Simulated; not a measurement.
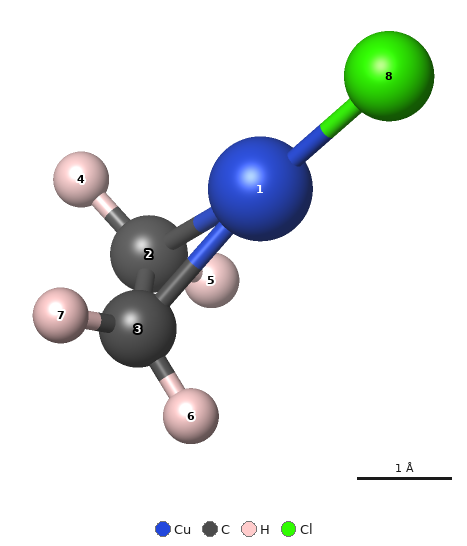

The starting structure (ball-and-stick view, seen at a tilt; atoms are numbered from 1 in the order of the input). Sticks mark near contacts. Bond lengths as drawn: Cl–Cu 2.10 Å, C–C 1.39 Å, C–Cu 2.03 Å and C–H 1.10 Å.

# Molecular dynamics, with input and output: C2H4ClCu

- system: C2H4ClCu (Cu(C2H4)Cl)
- method: RKS revPBE-d3bjatm/def2-SVP

The geometry comes from this level: PBE-D4/def2-SVP. Figures and captions count atoms from 1; the log counts them from 0 in places.

## Input file
```yaml
crystal:
  periodic: [false, false, false]
  atoms:
    - {symbol: Cu, position_ang: [-0.005821, 0.005405, -1.227389]}
    - {symbol: C, position_ang: [-0.392000, 0.569084, 0.683597]}
    - {symbol: C, position_ang: [0.397911, -0.574306, 0.674907]}
    - {symbol: H, position_ang: [0.054378, 1.571192, 0.805042]}
    - {symbol: H, position_ang: [-1.486937, 0.506347, 0.807677]}
    - {symbol: H, position_ang: [-0.047324, -1.577469, 0.791778]}
    - {symbol: H, position_ang: [1.493981, -0.512634, 0.789171]}
    - {symbol: Cl, position_ang: [-0.014187, 0.012371, -3.324773]}
basis:
  gaussian: {orbitals: def2-SVP}
hamiltonian: {xc: {name: revPBE}, dispersion: d3bjatm}
md: {timestep: 1 fs, n_steps: 15, ensemble: nvt_langevin, temperature: 300, initial_velocities: maxwell_boltzmann, friction: 0.01, seed: 797}
scf: {omitted_lower_state_checks: [starts]}
```

Run as:
```bash
dft run in.yaml --threads 4 --pin off --events-out ev --progress --plain --max-ram 3916MiB
```

## Log
```
Functional definition: revPBE
  name "revPBE"
  cite "Zhang & Yang, Phys. Rev. Lett. 80, 890 (1998) doi:10.1103/PhysRevLett.80.890"
  cite "Perdew, Burke & Ernzerhof, Phys. Rev. Lett. 77, 3865 (1996) doi:10.1103/PhysRevLett.77.3865"
  parameter kappa = 1.245
  parameter beta = 0.06672455060314922
  exchange = pbe_x(kappa = kappa, mu = beta*pi^2/3)
  correlation = pbe_c(beta = beta)
these checks for a lower state are left out or cut short: starts
1127 factors; their error is unknown
mean field evaluation 1: about -59280.0398 eV, gradient 4.9e1 eV
mean field evaluation 2: about -59270.2193 eV, gradient 7.6e1 eV
mean field evaluation 4: about -59286.4112 eV, gradient 9.1e0 eV
mean field evaluation 8: about -59286.5489 eV, gradient 2.4e-1 eV
mean field evaluation 16: about -59286.4915 eV, gradient 2.9e-4 eV
mean field -59286.49145781 eV, -2178.7383752472 hartree, gradient 6.6e-6 eV, S^2 0.000000; 0 other end points of the search recorded, 0 dependent functions left out
the calculation of the forces begins
reference -59286.49153092 eV, -2178.7383779340 hartree; 31, 31 occupied and 66, 66 virtual orbitals, 1127 factors
md step     0: t =     0.00 fs  T =   262.5 K  F+E_penalty+E_count = -59286.88337394 eV  E_kin = 0.271446 eV  (28 SCF iters)
these checks for a lower state are left out or cut short: starts, cluster_reference, orbital_swaps, neighbouring_geometries, increment
1127 factors; their error is unknown
mean field -59286.48473613 eV, -2178.7381282302 hartree, gradient 1.1e-5 eV, S^2 0.000000; 0 other end points of the search recorded, 0 dependent functions left out
[... from here on the field's lines of each further geometry are left out, up to the last ...]
md step     1: t =     1.00 fs  T =   239.7 K  F+E_penalty+E_count = -59286.87634483 eV  E_kin = 0.247908 eV  (33 SCF iters, 3 dispersion substeps)
md step     2: t =     2.00 fs  T =   230.5 K  F+E_penalty+E_count = -59286.85787837 eV  E_kin = 0.238398 eV  (33 SCF iters, 3 dispersion substeps)
md step     3: t =     3.00 fs  T =   208.8 K  F+E_penalty+E_count = -59286.84116883 eV  E_kin = 0.215957 eV  (33 SCF iters, 3 dispersion substeps)
md step     4: t =     4.00 fs  T =   202.1 K  F+E_penalty+E_count = -59286.82917284 eV  E_kin = 0.208994 eV  (33 SCF iters, 3 dispersion substeps)
md step     5: t =     5.00 fs  T =   192.4 K  F+E_penalty+E_count = -59286.81460892 eV  E_kin = 0.199008 eV  (33 SCF iters, 3 dispersion substeps)
md step     6: t =     6.00 fs  T =   152.8 K  F+E_penalty+E_count = -59286.79477442 eV  E_kin = 0.157990 eV  (32 SCF iters, 3 dispersion substeps)
md step     7: t =     7.00 fs  T =   134.4 K  F+E_penalty+E_count = -59286.77348308 eV  E_kin = 0.138945 eV  (32 SCF iters, 3 dispersion substeps)
md step     8: t =     8.00 fs  T =   129.4 K  F+E_penalty+E_count = -59286.75723132 eV  E_kin = 0.133791 eV  (33 SCF iters, 3 dispersion substeps)
md step     9: t =     9.00 fs  T =   140.8 K  F+E_penalty+E_count = -59286.75439419 eV  E_kin = 0.145575 eV  (33 SCF iters, 3 dispersion substeps)
md step    10: t =    10.00 fs  T =   153.7 K  F+E_penalty+E_count = -59286.76165160 eV  E_kin = 0.158922 eV  (33 SCF iters, 3 dispersion substeps)
md step    11: t =    11.00 fs  T =   169.4 K  F+E_penalty+E_count = -59286.77054887 eV  E_kin = 0.175209 eV  (33 SCF iters, 3 dispersion substeps)
md step    12: t =    12.00 fs  T =   186.1 K  F+E_penalty+E_count = -59286.77299860 eV  E_kin = 0.192484 eV  (33 SCF iters, 3 dispersion substeps)
md step    13: t =    13.00 fs  T =   177.7 K  F+E_penalty+E_count = -59286.77301549 eV  E_kin = 0.183776 eV  (33 SCF iters, 3 dispersion substeps)
md step    14: t =    14.00 fs  T =   194.6 K  F+E_penalty+E_count = -59286.78021861 eV  E_kin = 0.201215 eV  (33 SCF iters, 3 dispersion substeps)
the calculation of the forces begins
reference -59286.40331707 eV, -2178.7351361350 hartree; 31, 31 occupied and 66, 66 virtual orbitals, 1127 factors
these checks for a lower state are left out or cut short: starts
1127 factors; their error is unknown
mean field -59286.40324486 eV, -2178.7351334810 hartree, gradient 2.3e-5 eV, S^2 0.000000; 0 other end points of the search recorded, 0 dependent functions left out
the calculation of the forces begins
reference -59286.40331707 eV, -2178.7351361350 hartree; 31, 31 occupied and 66, 66 virtual orbitals, 1127 factors
md step    15: t =    15.00 fs  T =   203.2 K  F+E_penalty+E_count = -59286.79416555 eV  E_kin = 0.210116 eV  (13 SCF iters, 3 dispersion substeps)
```

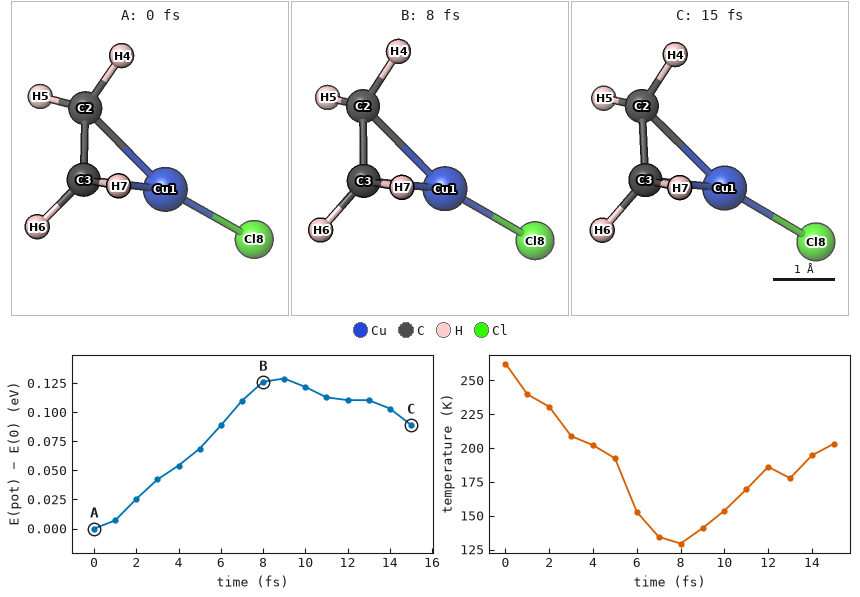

Frames of the molecular dynamics (ball-and-stick, seen at a tilt) above the curves, on which the letters mark them. The trajectory kept here has 16 frames over 15 fs. The temperature starts at 262 K, ranges from 129 to 262 K and averages 169 K over the second half. The potential energy ends 0.089 eV above its first value. After an unweighted best fit of the last frame on the first, the root-mean-square displacement is 0.08 Å, and H4 has moved furthest (0.13 Å).

```
Total energy: -59286.79423776 eV, -2178.7495022053 hartree
Atom 0 at     0.001889     0.028250    -1.207154 Å, force    -0.051024     0.226314    -1.152540 eV/Å
Atom 1 at    -0.364706     0.633859     0.743771 Å, force     0.476555    -0.672118    -0.589178 eV/Å
Atom 2 at     0.428377    -0.512231     0.640269 Å, force    -0.282813    -0.583824     0.417648 eV/Å
Atom 3 at     0.122664     1.593097     0.903475 Å, force    -0.001307     0.573101     0.085014 eV/Å
Atom 4 at    -1.458653     0.577272     0.722110 Å, force    -0.232843     0.049063     0.368114 eV/Å
Atom 5 at    -0.027727    -1.529924     0.697685 Å, force     0.158035     0.309939     0.000366 eV/Å
Atom 6 at     1.528968    -0.479314     0.738074 Å, force    -0.076919     0.077614     0.160471 eV/Å
Atom 7 at    -0.036835    -0.053460    -3.378990 Å, force     0.010316     0.019911     0.710105 eV/Å
Dipole moment:     0.013138     0.040862     1.141928 e Å
Checks for a lower state left out: starts
```

## Trajectory as extended XYZ (Å, eV, eV/Å), 16 frames, from step=0 to step=15
```
8
Properties=species:S:1:pos:R:3:forces:R:3 step=0 time_fs=0.0 energy=-59286.88337 temperature=262.5
Cu   -0.0058    0.0054   -1.2274    0.0002  -0.0003   0.0015
C    -0.3920    0.5691    0.6836   -0.1030   0.1493   0.0985
C     0.3979   -0.5743    0.6749    0.1039  -0.1502   0.0968
H     0.0544    1.5712    0.8050   -0.0023   0.0018   0.0057
H    -1.4869    0.5063    0.8077   -0.0009   0.0028   0.0056
H    -0.0473   -1.5775    0.7918    0.0023  -0.0018   0.0058
H     1.4940   -0.5126    0.7892    0.0008  -0.0028   0.0057
Cl   -0.0142    0.0124   -3.3248   -0.0011   0.0011  -0.2197
8
Properties=species:S:1:pos:R:3:forces:R:3 step=1 time_fs=1.0 energy=-59286.87634 temperature=239.7
Cu   -0.0049    0.0066   -1.2260   -0.0068   0.0136  -0.0536
C    -0.3891    0.5761    0.6928   -0.3334  -0.3795  -0.0903
C     0.3966   -0.5732    0.6729    0.1297  -0.3430   0.1536
H     0.0461    1.5700    0.8093    0.2169   0.3566   0.0629
H    -1.4882    0.5173    0.7853    0.0270  -0.0193   0.0833
H    -0.0367   -1.5948    0.7910    0.0856   0.3915  -0.0460
H     1.4976   -0.5054    0.7744   -0.1187  -0.0207   0.0393
Cl   -0.0165    0.0072   -3.3282   -0.0003   0.0009  -0.1491
8
Properties=species:S:1:pos:R:3:forces:R:3 step=2 time_fs=2.0 energy=-59286.85788 temperature=230.5
Cu   -0.0041    0.0076   -1.2243   -0.0103   0.0239  -0.1113
C    -0.3860    0.5827    0.7013   -0.4474  -0.7578  -0.2622
C     0.3962   -0.5722    0.6712    0.1674  -0.4255   0.2092
H     0.0405    1.5724    0.8139    0.3768   0.5814   0.0982
H    -1.4871    0.5309    0.7618    0.0057  -0.0547   0.1669
H    -0.0251   -1.6084    0.7937    0.1295   0.6788  -0.0942
H     1.5013   -0.4961    0.7612   -0.2219  -0.0472   0.0741
Cl   -0.0188    0.0020   -3.3314    0.0002   0.0011  -0.0807
8
Properties=species:S:1:pos:R:3:forces:R:3 step=3 time_fs=3.0 energy=-59286.84117 temperature=208.8
Cu   -0.0034    0.0084   -1.2224   -0.0117   0.0360  -0.1784
C    -0.3833    0.5883    0.7088   -0.3730  -0.8096  -0.3864
C     0.3966   -0.5712    0.6694    0.2768  -0.3487   0.2473
H     0.0388    1.5813    0.8218    0.4078   0.5169   0.0916
H    -1.4841    0.5463    0.7381   -0.0697  -0.1010   0.2496
H    -0.0119   -1.6151    0.7967    0.1039   0.7769  -0.1253
H     1.5058   -0.4868    0.7484   -0.3347  -0.0720   0.1114
Cl   -0.0210   -0.0029   -3.3346    0.0006   0.0014  -0.0099
8
Properties=species:S:1:pos:R:3:forces:R:3 step=4 time_fs=4.0 energy=-59286.82917 temperature=202.1
Cu   -0.0026    0.0092   -1.2204   -0.0126   0.0517  -0.2572
C    -0.3811    0.5930    0.7154   -0.1998  -0.5724  -0.4616
C     0.3973   -0.5699    0.6673    0.4158  -0.1454   0.2595
H     0.0412    1.5961    0.8323    0.3067   0.1819   0.0493
H    -1.4818    0.5597    0.7149   -0.1091  -0.1353   0.3255
H     0.0035   -1.6148    0.7972    0.0015   0.6880  -0.1324
H     1.5094   -0.4814    0.7358   -0.4035  -0.0701   0.1527
Cl   -0.0230   -0.0075   -3.3381    0.0011   0.0016   0.0643
8
Properties=species:S:1:pos:R:3:forces:R:3 step=5 time_fs=5.0 energy=-59286.81461 temperature=192.4
Cu   -0.0019    0.0103   -1.2184   -0.0159   0.0698  -0.3443
C    -0.3796    0.5979    0.7211    0.0100  -0.2462  -0.5110
C     0.3984   -0.5684    0.6653    0.5360   0.2169   0.2345
H     0.0461    1.6149    0.8415    0.1355  -0.2713  -0.0052
H    -1.4809    0.5693    0.6942   -0.0966  -0.1457   0.3931
H     0.0186   -1.6081    0.7933   -0.1590   0.4228  -0.1056
H     1.5115   -0.4792    0.7227   -0.4120  -0.0482   0.1980
Cl   -0.0247   -0.0120   -3.3418    0.0020   0.0020   0.1404
8
Properties=species:S:1:pos:R:3:forces:R:3 step=6 time_fs=6.0 energy=-59286.79477 temperature=152.8
Cu   -0.0013    0.0117   -1.2167   -0.0206   0.0873  -0.4253
C    -0.3784    0.6026    0.7264    0.0646  -0.0799  -0.5727
C     0.4001   -0.5667    0.6632    0.5381   0.6863   0.1907
H     0.0489    1.6296    0.8489    0.0238  -0.5653  -0.0391
H    -1.4827    0.5755    0.6762    0.0146  -0.1439   0.4538
H     0.0312   -1.5966    0.7873   -0.3447   0.0308  -0.0604
H     1.5094   -0.4773    0.7115   -0.2789  -0.0179   0.2433
Cl   -0.0265   -0.0164   -3.3455    0.0032   0.0027   0.2097
8
Properties=species:S:1:pos:R:3:forces:R:3 step=7 time_fs=7.0 energy=-59286.77348 temperature=134.4
Cu   -0.0008    0.0130   -1.2154   -0.0266   0.1031  -0.4989
C    -0.3770    0.6069    0.7311   -0.0255  -0.0819  -0.6557
C     0.4024   -0.5642    0.6609    0.3555   1.0828   0.1529
H     0.0500    1.6370    0.8540   -0.0062  -0.6483  -0.0455
H    -1.4859    0.5806    0.6609    0.1829  -0.1420   0.5112
H     0.0391   -1.5843    0.7806   -0.4986  -0.3382  -0.0197
H     1.5029   -0.4759    0.7024    0.0142   0.0206   0.2871
Cl   -0.0282   -0.0207   -3.3489    0.0043   0.0038   0.2686
8
Properties=species:S:1:pos:R:3:forces:R:3 step=8 time_fs=8.0 energy=-59286.75723 temperature=129.4
Cu   -0.0003    0.0144   -1.2145   -0.0321   0.1179  -0.5675
C    -0.3759    0.6110    0.7355   -0.0631  -0.1534  -0.7341
C     0.4056   -0.5608    0.6584    0.0870   1.2341   0.1472
H     0.0525    1.6402    0.8579   -0.0148  -0.6346  -0.0387
H    -1.4879    0.5851    0.6505    0.3041  -0.1414   0.5545
H     0.0406   -1.5760    0.7732   -0.5591  -0.4955  -0.0032
H     1.4988   -0.4787    0.6965    0.2726   0.0677   0.3171
Cl   -0.0297   -0.0253   -3.3524    0.0054   0.0052   0.3248
8
Properties=species:S:1:pos:R:3:forces:R:3 step=9 time_fs=9.0 energy=-59286.75439 temperature=140.8
Cu    0.0001    0.0158   -1.2136   -0.0363   0.1347  -0.6412
C    -0.3754    0.6153    0.7394   -0.0318  -0.3228  -0.7931
C     0.4096   -0.5561    0.6552   -0.1862   1.1150   0.1869
H     0.0569    1.6382    0.8637   -0.0059  -0.5090  -0.0244
H    -1.4881    0.5867    0.6466    0.3518  -0.1271   0.5750
H     0.0363   -1.5721    0.7653   -0.5095  -0.4032  -0.0155
H     1.4990   -0.4832    0.6954    0.4117   0.1059   0.3278
Cl   -0.0309   -0.0296   -3.3564    0.0063   0.0065   0.3846
8
Properties=species:S:1:pos:R:3:forces:R:3 step=10 time_fs=10.0 energy=-59286.76165 temperature=153.7
Cu    0.0004    0.0172   -1.2123   -0.0404   0.1531  -0.7296
C    -0.3749    0.6194    0.7424    0.0574  -0.5593  -0.8198
C     0.4133   -0.5501    0.6517   -0.3952   0.7929   0.2507
H     0.0639    1.6306    0.8721    0.0225  -0.2720  -0.0054
H    -1.4850    0.5850    0.6482    0.2898  -0.0963   0.5728
H     0.0287   -1.5713    0.7570   -0.3777  -0.1473  -0.0436
H     1.5021   -0.4850    0.6966    0.4362   0.1209   0.3270
Cl   -0.0321   -0.0338   -3.3606    0.0072   0.0078   0.4479
8
Properties=species:S:1:pos:R:3:forces:R:3 step=11 time_fs=11.0 energy=-59286.77055 temperature=169.4
Cu    0.0007    0.0189   -1.2111   -0.0436   0.1681  -0.8225
C    -0.3742    0.6227    0.7443    0.1839  -0.8147  -0.8249
C     0.4170   -0.5430    0.6484   -0.5554   0.3177   0.3221
H     0.0721    1.6187    0.8795    0.0855   0.0597   0.0284
H    -1.4785    0.5827    0.6552    0.1172  -0.0682   0.5487
H     0.0175   -1.5724    0.7486   -0.1789   0.2137  -0.0766
H     1.5070   -0.4835    0.7002    0.3833   0.1139   0.3147
Cl   -0.0330   -0.0379   -3.3649    0.0080   0.0098   0.5100
8
Properties=species:S:1:pos:R:3:forces:R:3 step=12 time_fs=12.0 energy=-59286.77300 temperature=186.1
Cu    0.0009    0.0210   -1.2099   -0.0458   0.1819  -0.9159
C    -0.3726    0.6258    0.7452    0.2857  -1.0184  -0.8084
C     0.4204   -0.5349    0.6453   -0.7087  -0.2183   0.3859
H     0.0816    1.6066    0.8853    0.1583   0.4020   0.0712
H    -1.4711    0.5811    0.6678   -0.0706  -0.0437   0.5079
H     0.0012   -1.5728    0.7380    0.0562   0.5895  -0.0979
H     1.5118   -0.4815    0.7073    0.3166   0.0950   0.2904
Cl   -0.0336   -0.0418   -3.3687    0.0084   0.0120   0.5667
8
Properties=species:S:1:pos:R:3:forces:R:3 step=13 time_fs=13.0 energy=-59286.77301 temperature=177.7
Cu    0.0010    0.0232   -1.2088   -0.0462   0.1971  -1.0048
C    -0.3706    0.6289    0.7448    0.3703  -1.0642  -0.7601
C     0.4231   -0.5267    0.6427   -0.7214  -0.6122   0.4245
H     0.0944    1.5976    0.8921    0.1694   0.6121   0.0973
H    -1.4655    0.5801    0.6828   -0.1972  -0.0137   0.4629
H    -0.0143   -1.5677    0.7247    0.2255   0.7870  -0.0910
H     1.5174   -0.4804    0.7173    0.1912   0.0796   0.2537
Cl   -0.0343   -0.0456   -3.3722    0.0086   0.0143   0.6174
8
Properties=species:S:1:pos:R:3:forces:R:3 step=14 time_fs=14.0 energy=-59286.78022 temperature=194.6
Cu    0.0014    0.0256   -1.2080   -0.0480   0.2120  -1.0854
C    -0.3683    0.6315    0.7442    0.4701  -0.9324  -0.6858
C     0.4256   -0.5190    0.6409   -0.5498  -0.7410   0.4330
H     0.1093    1.5927    0.8980    0.1044   0.6577   0.1008
H    -1.4610    0.5788    0.7005   -0.2736   0.0186   0.4180
H    -0.0234   -1.5533    0.7108    0.2586   0.6916  -0.0549
H     1.5239   -0.4799    0.7272    0.0290   0.0766   0.2086
Cl   -0.0354   -0.0494   -3.3758    0.0093   0.0169   0.6656
8
Properties=species:S:1:pos:R:3:forces:R:3 step=15 time_fs=15.0 energy=-59286.79417 temperature=203.2
Cu    0.0019    0.0283   -1.2072   -0.0510   0.2263  -1.1525
C    -0.3647    0.6339    0.7438    0.4766  -0.6721  -0.5892
C     0.4284   -0.5122    0.6403   -0.2828  -0.5838   0.4176
H     0.1227    1.5931    0.9035   -0.0013   0.5731   0.0850
H    -1.4587    0.5773    0.7221   -0.2328   0.0491   0.3681
H    -0.0277   -1.5299    0.6977    0.1580   0.3099   0.0004
H     1.5290   -0.4793    0.7381   -0.0769   0.0776   0.1605
Cl   -0.0368   -0.0535   -3.3790    0.0103   0.0199   0.7101
```

## Summary

```tsv
quantity	value
outcome	finished
mean temperature over the second half	169 K
trajectory	15 steps, 15 fs
ensemble	nvt_langevin
temperature in the input	300 K
time step	1 fs
potential energy (last step)	−59286.7942 eV
mean-field energy (last step)	−59286.4033 eV
dispersion energy (last step)	−0.3909 eV
SCF solution under orbital rotations (last step)	stable
largest force (length of the vector) (last step)	1.176 eV/Å
dipole moment (last step)	5.49 D
hardware	4 threads of Arm Neoverse V2, 23 GiB of memory available, shared host
wall time	18 s (CPU time 64 s)
peak memory	0.36 GiB
```

## Remarks

So short a trajectory is not equilibrated. The logged temperature at the start can lie below the typed one, since it is counted over all degrees of freedom. The temperature stays far from the 300 K of the thermostat over the second half: the run isn't equilibrated.
